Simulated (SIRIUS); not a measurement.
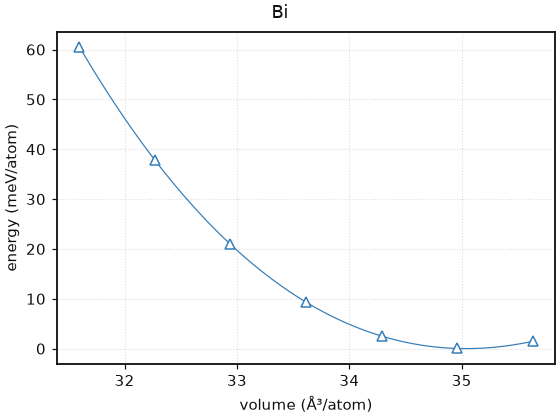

Plotted: energy against volume for Bi, space group P2/m (No. 10).

The given structure:
```cif
data_structure
_symmetry_space_group_name_H-M 'P 1'
_symmetry_Int_Tables_number 1
_cell_length_a 3.2384
_cell_length_b 3.2216
_cell_length_c 6.4444
_cell_angle_alpha 90.000
_cell_angle_beta 90.715
_cell_angle_gamma 90.000
_cell_volume 67.23
loop_
_atom_site_label
_atom_site_type_symbol
_atom_site_fract_x
_atom_site_fract_y
_atom_site_fract_z
_atom_site_occupancy
Bi1 Bi 0.54425 0.00000 0.74958 1
Bi2 Bi 0.45575 0.00000 0.25042 1
```

Computed with SIRIUS 7.12.0: all-electron LAPW DFT, no spin polarisation; energies at scaled volumes of the given cell, shape and fractions fixed, counted from the fit's minimum, third-order Birch-Murnaghan fit. Level: PBE.

```csv
setting,value
k mesh,8×8×4
occupations,Fermi–Dirac
smearing width,0.05 eV
potentials,all electron FP LAPW
program settings,"basis apw+lo standard, gk cutoff 3.4 1/bohr, pw cutoff 20 1/bohr"
```

> What equilibrium volume and bulk modulus follow from the curve?

A third-order Birch–Murnaghan fit gives V0 = 35.04 Å³/atom, B0 = 48 GPa and B′ = 4.2.

Limits of the calculation: spin-orbit coupling left out, heavy elements; shape and atomic fractions are frozen while scaling, which makes layered, chain and framework solids too stiff.

The PBE equation of state behind this (2 atoms in its input) needed 22 min on one thread of Arm Neoverse V2. The host was shared, so the time is rough.
